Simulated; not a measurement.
# Charge state 0 of As_O in Al2O3 (R-3c), part 2 of 2

Wanted: the geometry of As_O at charge 0 in Al2O3 (R-3c), and the states that it brings. We take a cell of 120 host atoms with 1 O taken out and 1 As put in.

Plane-wave PAW DFT, PBEsol; relaxation and single points of a defect supercell.

So far: The structure; Relaxing the atoms, PBEsol.

## 3. Single point

Level of this step: plane-wave PAW DFT, PBEsol; single point of a neutral defect supercell on the structure relaxed with PBEsol.

Defect states can disperse in a cell of this size, so the energy is taken again at a 2×2×2 shifted mesh, on the relaxed structure. This run also reports how far each state near the gap is spread, and the spin density at the nuclei.

The sampling is now a 2×2×2 shifted mesh.

Contents of q0_M1.point/input.yaml:

```yaml
crystal:
  checkpoint: "../q0_M1.relax.run"
  host: checkpoint
basis:
  ecutwfc: 420
  xc_grid: 2
hamiltonian:
  xc: pbesol
kpoints:
  mp_grid: { grid: [2, 2, 2], shift: [0.5, 0.5, 0.5] }
magnetization:
  spin_polarized: true
  initial_magnetization: 1
  spin_locking: { lock_magnetization: hard }
scf:
  occupations: { method: fermi_dirac, width: 0.01 }
  max_iter: 100
output:
  forces: true
  eigenvalues: true
  charged_corrections:
    epsilon: [3.3, 3.3, 3.26]
    static_epsilon: [9.72, 9.72, 11.81]
    defect_position: [0.680261, 0.513594, 0.583333]
  eigenstates: { localisation: true }
  populations: true
  efg: {}
  band_densities: [{ bands: [v1, v1] }, { bands: [c1, c1] }]
  write_density: true
  write_potential: true
  volumetric_format: npy
checkpoint:
  read: "../q0_M1.relax.run"
  write: "../q0_M1.point.run"
  compress: false
  write_wavefunctions: false
  write_every: 100000
```

Run with:

```sh
$ dft run input.yaml --threads 4 --pin off --max-ram 6594MiB --backend cpu --events-out ev --progress --plain --runs-dir out
```

Numbers of over 12 decimals in the logs are rounded to 6 here.

What it wrote:

```text
[...]
crystal.checkpoint: the structure is that of <dir>, a `relax` run, at its step 7: its result, under pbesol at a charge of 0 e; 120 atoms read, 0 with a starting moment; crystal.structure_sha256 for this input is
[...]
Crystal: 120 atoms, lattice volume = 1027.470 Å³
Basis set: ecut = 420 eV, 20023 PW (Γ), exchange–correlation on 128×128×180 points (8 copies of the dense FFT grid, shifted against one another)
Bands: 413, of which v1, the nominal top of the filled ones, is band 293 counted from 1 (292 counted from 0)
Symmetry: 1 space group operations
[...]
k-points: 4 of 8 (time reversal used)
[...]
Starting moments: Σ|m| = 1 μB on 120 of 120 sites; this step starts from the density that it was given
[...]
iter 1 solved again at ethr=8.35e-8 eV; its pass at ethr=3.10e-3 eV (dr2=4.88e-4 eV) is discarded
[...]
SCF iter   6: F=-69988.948106 eV  HF=-69988.948106 eV  |F-HF|=1.59e-9  |Δ(HF+E_count)|=   5.72e-9  Δρ=4.16e-7 (↑4.16e-7 ↓4.14e-7)  dr2=5.55e-9  dr2_m=2.39e-11  M=1.000 μB ∫|m|=1.075 μB  ethr=1.71e-11  ⟨swp⟩=7.2  Hψ=15305  notcnv=0
SCF 1 converged in 6 iterations: F = -69988.948106 eV  dr2 = 5.55e-9
[...]
SCF converged after 6 iterations
Stability checked in part: among states of this total moment the steps that led to this state did not find it unstable. No probe was made; neither looks for a lower state of another moment (fixed_total_moment; see scf.lower_state_search)
Magnetization: 1.0000 μB (293.0000 up, 292.0000 down)
Absolute magnetization: 1.0755 μB (∫|ρ↑−ρ↓|, with the PAW one-centre terms)
[...]
Per-site moments (μB) at R_I (Å): [(0.000190266, 0.748778), (7.394573892255864e-7, 0.761922), (-3.394331204770362e-6, 0.764586), [... 117 left out ...]
Free energy (F): -69988.948106 eV
[...]
Internal energy: -69988.948106 eV  (E = F + TS)
E sigma→0 (E₀):  -69988.948106 eV
Fermi energy:    10.707591 (↑ 12.307221, ↓ 10.619661) eV
[...]
--- Forces (eV/Å), atoms counted from 1 ---
  atom   1  Al     0.00488189    -0.01109763     0.00131771
  atom   2  Al     0.00071463    -0.00198643    -0.00249529
  [... 62 atoms left out ...]
  atom  65  Al    -0.00724754     0.00445657     0.00759861
  [... 14 atoms left out ...]
  atom  80  O      0.00224630     0.00285909    -0.00346085
  [... 10 atoms left out ...]
  atom  91  Al     0.00740483    -0.00343271    -0.00887903
  [... 7 atoms left out ...]
  atom  99  Al     0.00079524    -0.00285382    -0.00059393
  [... 2 atoms left out ...]
  atom 102  Al    -0.00241064    -0.00114433     0.00048610
  [... 2 atoms left out ...]
  atom 105  O     -0.00544769     0.00098029     0.00037087
  [... 1 atom left out ...]
  atom 107  As    -0.00371639    -0.00514708    -0.00013501
  [... 5 atoms left out ...]
  atom 113  O      0.00380495    -0.00465417     0.00022397
  [... 3 atoms left out ...]
  atom 117  O     -0.00641857     0.01026988     0.00682180
  [... 2 atoms left out ...]
  atom 120  O      0.01159906    -0.00011700    -0.00662071
  max |Σ_I F_I| component: 2.73e-6 eV/Å
--- PAW observables at the nuclei: V_zz in 10²¹ V/m², potentials from the cell's mean, atoms counted from 1 ---
  [... 128 lines on atoms farther from the defect left out ...]
  atom  65  Al V_zz =    -4.620422   η = 0.3341   by run symmetry: allowed
            electrostatic potential = -1232.655031 V   contact ρ = 10038.979963 e/Å³   contact ρ_s (e/Å³): all electrons -0.102574, valence -0.102978
  [... 28 lines on atoms farther from the defect left out ...]
  atom  80  O  V_zz =    -3.550928   η = 0.8395   by run symmetry: allowed
[...]
atom  91  Al V_zz =    -4.618347   η = 0.3334   by run symmetry: allowed
[...]
atom  99  Al V_zz =    -3.192148   η = 0.3763   by run symmetry: allowed
[...]
atom 102  Al V_zz =    -3.190951   η = 0.3774   by run symmetry: allowed
[...]
atom 105  O  V_zz =    -3.070468   η = 0.6390   by run symmetry: allowed
[...]
atom 107  As V_zz =   +46.284936   η = 0.0287   by run symmetry: allowed
[...]
atom 113  O  V_zz =    -3.070479   η = 0.6392   by run symmetry: allowed
[...]
atom 117  O  V_zz =    +3.593689   η = 0.3875   by run symmetry: allowed
[...]
atom 120  O  V_zz =    +3.593396   η = 0.3878   by run symmetry: allowed
[...]
--- Band table (eV; the first three rows and the last of 8) ---
[...]
[... further k-points left out ...]
--- Löwdin populations: 120 sites ---
  site symbol       q [e]    m [muB]
     0     Al      1.7332     0.0002
     1     Al      1.7331    -0.0000
  [... 62 atoms left out ...]
    64     Al      1.8753     0.0002
  [... 14 atoms left out ...]
    79      O      6.7844     0.0096
  [... 10 atoms left out ...]
    90     Al      1.8753     0.0002
  [... 7 atoms left out ...]
    98     Al      1.8293     0.0291
  [... 2 atoms left out ...]
   101     Al      1.8293     0.0292
  [... 2 atoms left out ...]
   104      O      6.7599     0.0565
  [... 1 atom left out ...]
   106     As     15.2430     0.6659
  [... 5 atoms left out ...]
   112      O      6.7600     0.0564
  [... 3 atoms left out ...]
   116      O      6.7885     0.0025
  [... 2 atoms left out ...]
   119      O      6.7885     0.0025
  spilling = 0.008049 (of n_electrons = 585.000000)
--- Band densities, each state counted as filled ---
  window                                       electrons  max residual (eV)  cut levels
  bands: [v1, v1]                    1.000000 + 1.000000             9.3e-5           0
  bands: [c1, c1]                    1.000000 + 1.000000             1.3e-4           0
```

Run time: 7.5 min. Hardware: 4 threads of Arm Neoverse V2, shared host; peak memory 5.1 GiB; 30 min of CPU time.

Under PBEsol at a 2×2×2 shifted mesh the largest force component on this structure is 0.01 eV/Å.

States next to the filling edge at the first k-point, on the run's own zero (eigenstates.tsv). The participation number counts the atoms that a state is spread over, of 120; bands count from 0.

```tsv
spin	band	energy (eV)	occupation	participation	largest share on	share
down	286	7.579	1.00	59.0	O75	0.05
down	287	7.587	1.00	62.0	O53	0.04
down	288	7.603	1.00	56.2	O55	0.05
down	289	7.683	1.00	35.0	O117	0.09
down	290	9.564	1.00	6.1	As107	0.37
down	291	10.086	1.00	5.3	As107	0.40
down	292	11.114	0.00	3.8	As107	0.49
down	293	14.860	0.00	116.9	O79	0.01
down	294	15.526	0.00	115.6	O20	0.01
down	295	15.657	0.00	94.7	O22	0.02
down	296	15.692	0.00	91.1	O118	0.02
up	287	7.580	1.00	61.8	O53	0.04
up	288	7.597	1.00	57.3	O55	0.05
up	289	7.675	1.00	35.3	O117	0.09
up	290	9.402	1.00	6.2	As107	0.36
up	291	9.886	1.00	5.4	As107	0.40
up	292	10.306	1.00	3.9	As107	0.49
up	293	14.854	0.00	116.9	O79	0.01
up	294	15.518	0.00	115.4	O20	0.01
up	295	15.652	0.00	94.6	O22	0.02
up	296	15.684	0.00	91.1	O118	0.02
up	297	16.137	0.00	105.3	O20	0.02
```

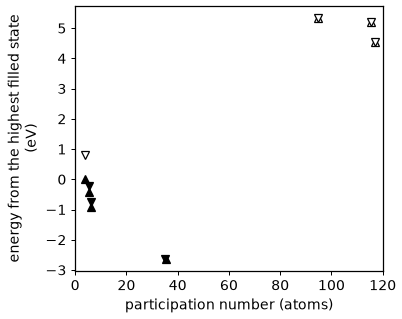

States next to the filling edge at the first k-point: energy against spread. Filled marks are occupied, open marks empty; triangles up and down are the spins.

Under PBEsol at the first k-point of a 2×2×2 shifted mesh, the highest filled state is spin up, spread over 4 of 120 atoms, and the lowest empty one, 0.81 eV above it, is spin down, spread over 4 of 120 atoms.

Valence electrons by atom (Löwdin), nearest atoms first, with the excess over far atoms of the same element, which can also hold differences between inequivalent host sites (the log counts sites from 0):

```tsv
atom	distance from the centre (Å)	electrons	excess
As107	0.20	15.243	-
Al99	2.12	1.829	0.097
Al102	2.13	1.829	0.097
Al91	2.25	1.875	0.143
Al65	2.25	1.875	0.143
O117	2.63	6.789	0.008
O120	2.64	6.789	0.008
O113	2.70	6.760	-0.020
```

The largest moments in the atoms' spheres: As107 0.24, O105 0.05, O113 0.05, O73 0.02, O82 0.02, O60 0.01 μB.

Isotropic hyperfine couplings from the contact spin densities (Fermi contact term with core polarisation, no dipolar part), the largest:

```tsv
atom	isotope	distance from the centre (Å)	contact spin density (e/Å³)	A (MHz)
Al102	27Al	2.13	0.389	67.1
Al99	27Al	2.12	0.388	67.0
O105	17O	2.72	0.531	-47.7
O113	17O	2.70	0.531	-47.7
Al65	27Al	2.25	-0.103	-17.7
Al91	27Al	2.25	-0.102	-17.7
Al34	27Al	4.68	0.0975	16.8
Al92	27Al	4.66	0.0974	16.8
As107	75As	0.20	0.139	15.8
O73	17O	2.86	0.115	-10.3
```

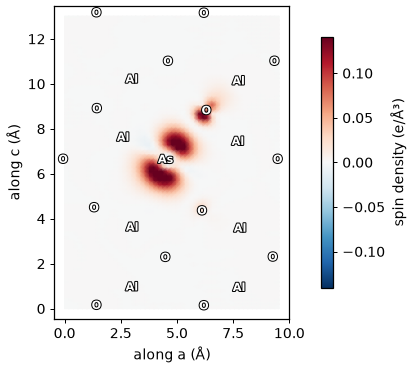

Spin density in the ac plane at fractional y = 0.514, through the centre, with atoms of O and Al and As within 0.45 Å of it.

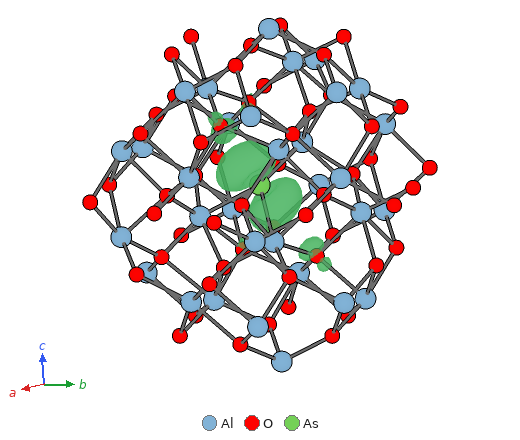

Surface of spin density = 0.049 e/Å³, which holds about 50 % of the integral of its size. Atoms within 5.5 Å of the centre are drawn.

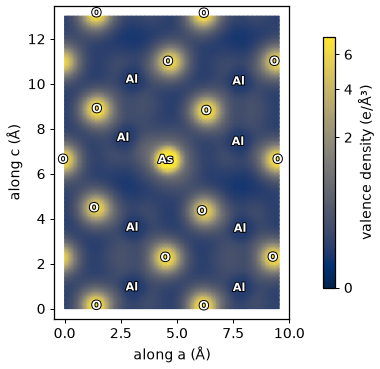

Valence density in the ac plane at fractional y = 0.514, through the centre, with atoms of O and Al and As within 0.45 Å of it. It is the smooth field of the valence electrons, not physical close to the nuclei. The colour scale is stretched toward low values.

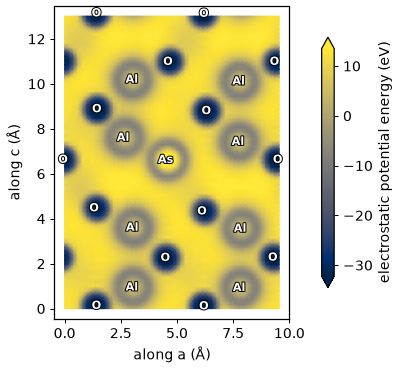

Electrostatic potential energy in the ac plane at fractional y = 0.514, through the centre, with atoms of O and Al and As within 0.45 Å of it. With pseudopotentials it is smooth inside the atoms' cores, unlike the true potential.

## 4. Outcome

- charge: 0
- total moment: 1.00 μB, locked in the input
- energy gained in the first finished relaxation of this state as set up: 12.93 eV, from the randomly displaced start
- largest displacement from the ideal sites: 0.39 Å
- neighbours of As107: Al 2.15, Al 2.15, Al 2.28, Al 2.28, O 2.75, O 2.75, O 2.78, O 2.78 Å
- move of As107 off its site: 0.21 Å
- highest filled state at the first k-point: spin up, spread over 4 of 120 atoms
- lowest empty state at the first k-point: 0.81 eV above it, spin down, spread over 4 of 120 atoms
- largest contact hyperfine coupling: 67 MHz (27Al, Al102)

At charge 0 the cell relaxes by 12.93 eV from its start (a figure that depends in part on that start) in its first finished relaxation; after the last one (PBEsol) atoms stand up to 0.39 Å from the ideal sites; at the first k-point the highest filled state is spread over 4 of 120 atoms and the lowest empty one lies 0.81 eV above it. place-levels (PBEsol) holds charge 0 at 1 μB, and puts (0/−1) at 3.51 eV above the valence top, with a gap of 6.03 eV. The energy fell by 12.926 eV from the randomly displaced start; against the sites as typed, Al65 ends farthest off, by 0.39 Å, once the mean shift is taken out. Limits: PBEsol makes the gap too small and tends to spread out bound carriers.

[Logs are printed without paths, hosts, clocks, repeated set-up lines and the standing remarks that a program may print on its own settings, such as how far it seeks lower states.]

[Hosts, paths, dates, database ids (printed as entryN), source tags and the programs' standing remarks are cut or masked in the printed files.]

[A defect's name tells the site on which it was built; relaxed atoms can leave that site.]

[For some hosts the program warned that the k-mesh of the response run may be too coarse for force constants and the static dielectric constant; such warnings are not shown here.]
